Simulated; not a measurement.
# CdS: the gap under uniform expansion and compression

Hawleyite (CdS) in the cubic space group F4̄3m, with a = 5.764 Å. The volume was set and the cell shape and atoms relaxed; bands by Quantum ESPRESSO with LDA. The gap is that between the band edges, searched over the whole zone.

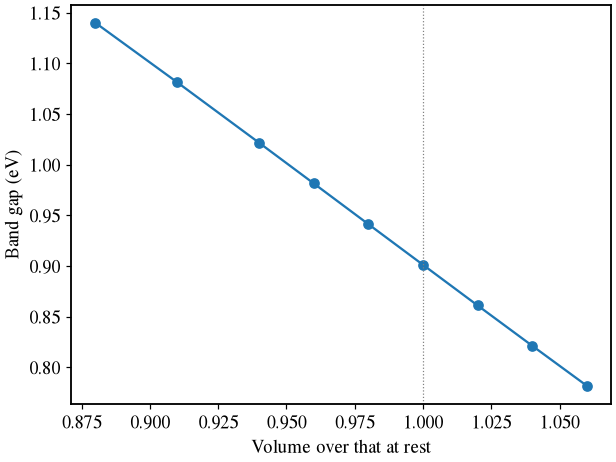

Around the cell at rest the gap narrows as the crystal expands: dE_g/d(ln V) is −2.0 eV, or 29 meV/GPa. The gap is direct, at Γ, at every volume shown. Gaps from LDA tend to fall short of measured ones. The runs have no spin–orbit coupling. CdS usually takes another structure.

Values given without a source come from calculations.

Wall times in the study that this comes from, which may hold more runs than are used here (Quantum ESPRESSO's pw.x, LDA, CdS, 2 atoms, cutoff 40 Ry), all on 4 MPI ranks of Arm Neoverse V2, shared host:

| run | k-mesh | dense mesh | runs | wall time |
| --- | --- | --- | --- | --- |
| SCF | 6×6×6 | – | 11 | 2.2 to 3 s each |
| cell relaxation | 6×6×6 | – | 1 | 9.8 s |
| states at fixed density | 14×14×14 | 14×14×14 | 8 | 9.2 to 9.3 s each |
| bands at fixed density | – | – | 18 | 4.8 to 11 s each |
| states at fixed density | 16×16×16 | 16×16×16 | 1 | 15 s |

Each time is that of one step. Some steps read the files of earlier runs, which need not all be listed here.

[This study's Quantum ESPRESSO runs used version 7.5.]
